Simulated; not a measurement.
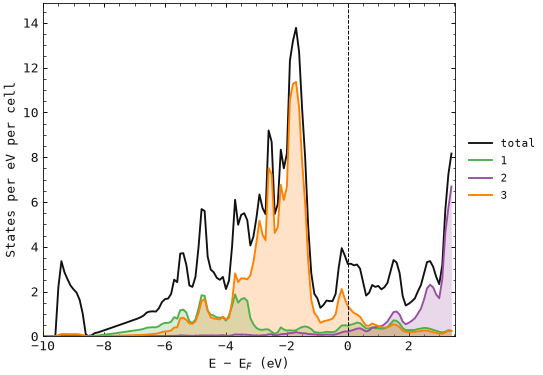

Density of states. Energies are counted from the Fermi level. The partial curves are projected on Löwdin-orthogonalised atomic shells.

System: ThNi$_{2}$B$_{2}$C, space group I4/mmm (No. 139), 6 atoms in the cell, ThNi2B2C type.

Computed with an electronic-structure code: DFT PBE+U by linear response, scalar-relativistic, plane waves, PAW, spin-polarised, 10×10×10 k mesh, 420 eV cutoff.

The numbered curves are projections. Which is which? The candidates: B 2p, Ni 3d, Th 5f.

1 is B 2p; 2 is Th 5f; 3 is Ni 3d.

What is the density of states at the Fermi level?

It is a metal. The density of states at the Fermi level is about 3.4 per eV and cell (mean within 0.25 eV), or 0.57 per atom.

Some starting moments didn't survive the run. Spin-orbit coupling is left out, which matters for Th.

Time and hardware: the run behind this (6 atoms in its input) needed 8 min of wall time on 8 threads of Arm Neoverse V2, with a peak memory of 3.1 GiB. The host was shared with other jobs. The program was a development build.
